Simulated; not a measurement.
# Neighbours in GaBO₃, shell by shell

GaBO₃, trigonal, space group R3̄c (No. 167), a = 4.585 Å and c = 14.175 Å. The picture shows the structure after relaxing cell and atoms with PBEsol.

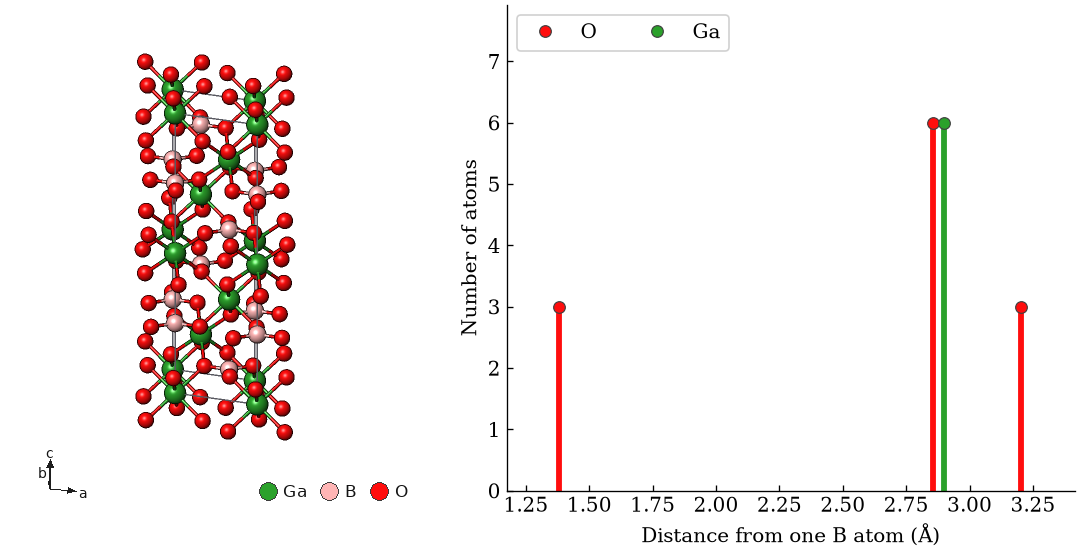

Counting outward from one B, the atoms come in shells: 3 O at 1.38 Å, 6 O at 2.86 Å, 6 Ga at 2.90 Å and 3 O at 3.20 Å. A pair distribution function has its peaks at these distances, each broadened by the atoms' motion.

| distance (Å) | element | atoms |
| --- | --- | --- |
| 1.380 | O | 3 |
| 2.857 | O | 6 |
| 2.899 | Ga | 6 |
| 3.204 | O | 3 |

The run says nothing on whether this crystal structure is the stable one.

The run (cell relaxation, PBEsol, GaBO3, 10 atoms, k-mesh 7×7×7, cutoff 420 eV) took 9.5 s on 4 threads of Arm Neoverse V2, shared host.
